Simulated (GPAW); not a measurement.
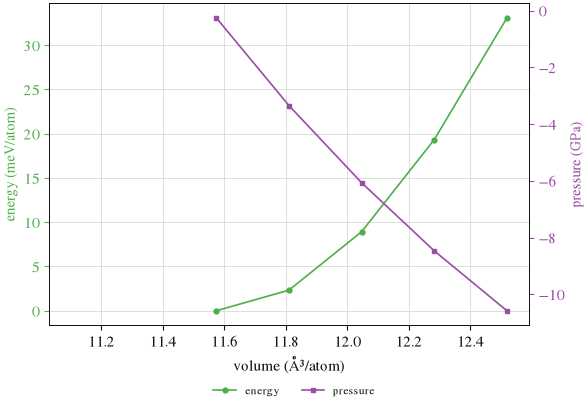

Plotted: energy and pressure against volume for Cu, space group Fm-3m (No. 225).

Cell as given: a = 2.556 Å, b = 2.556 Å, c = 2.556 Å, α = 60.00°, β = 60.00°, γ = 60.00°; 1 atom.

How it was computed, with GPAW 26.7.0: PAW DFT in plane waves, on a grid or in atomic orbitals, no spin polarisation; energies at scaled volumes of the given cell, shape and fractions fixed, counted from the fit's minimum, third-order Birch-Murnaghan fit. Level: r2SCAN.

```csv
setting,value
k mesh,13×13×13
occupations,Fermi–Dirac
smearing width,0.05 eV
potentials,GPAW PAW data sets (gpaw data 1.2.1)
wave cutoff,600 eV
program settings,basis pw
```

The points at volume 11.10 Å³/atom and 11.34 Å³/atom are left out of the plot. What values does the calculation give there?

```csv
volume (Å³/atom),energy (meV/atom),pressure (GPa)
11.10,10.67,7.21
11.34,2.56,3.24
```

Note: the fit and the printed pressures don't fully agree, or the minimum lies near the end of the range.

The r2SCAN equation of state behind this took 98 s on one thread of AMD EPYC 9R45 (Zen 5). The host was shared with other jobs.
